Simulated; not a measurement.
# LuPd₃ in the zone of its parent lattice

LuPd₃ (space group Pm3̄m, No. 221), with a = 4.029 Å. Its primitive cell is four times as large as that of a simpler lattice with one atom a cell, if the elements that take turns on its sites are counted as one. The map shows how much of each wave vector k of the small cell the states hold. For this picture levels are drawn 120 meV wide (full width at half height); dark means much weight. Taken from an LDA calculation by the program (a plane-wave cutoff of 420 eV and 8 × 8 × 8 k-points). Zero is the Fermi level. Labels are those of the small cell's zone, taken as ideal.

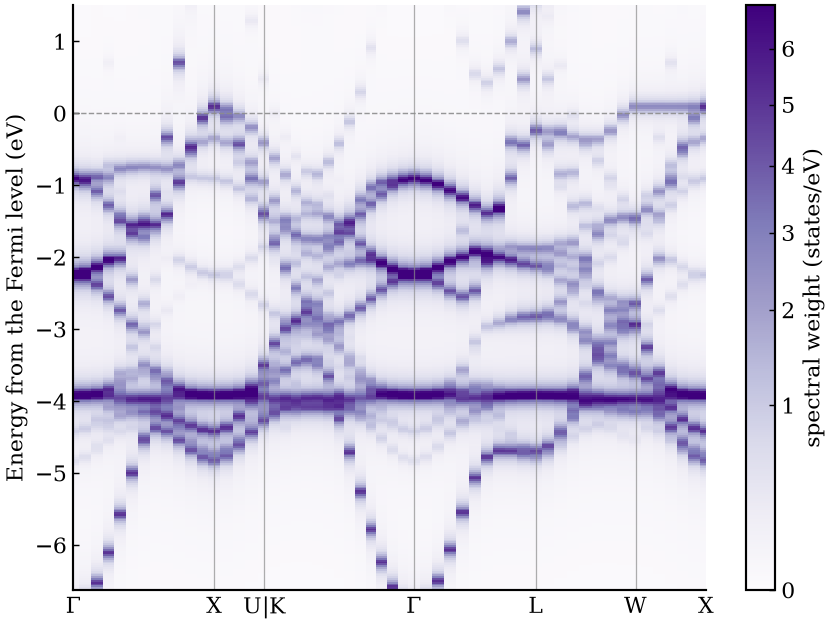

Levels that hold at least 0.8 of a state, those at one energy counted together, carry 18 % of the filled weight down to −5.0 eV, fragments under one half 53 %. So most of the filled weight in this range is shared among several levels. Deeper bands aren't counted, and may be mixed less or more.

At this cell the functional itself gives a pressure of −6 GPa. Spin–orbit coupling is left out; it splits the Lu 4f level in two, over 1 eV apart. LDA also puts this level too high.

Measured cost: 2.7 s on 4 threads of AMD EPYC 9R45 (Zen 5), shared host (SCF, states at listed k-points, bands and DOS, LDA, LuPd3, 4 atoms, k-mesh 8×8×8, cutoff 420 eV, dense mesh 12×12×12).
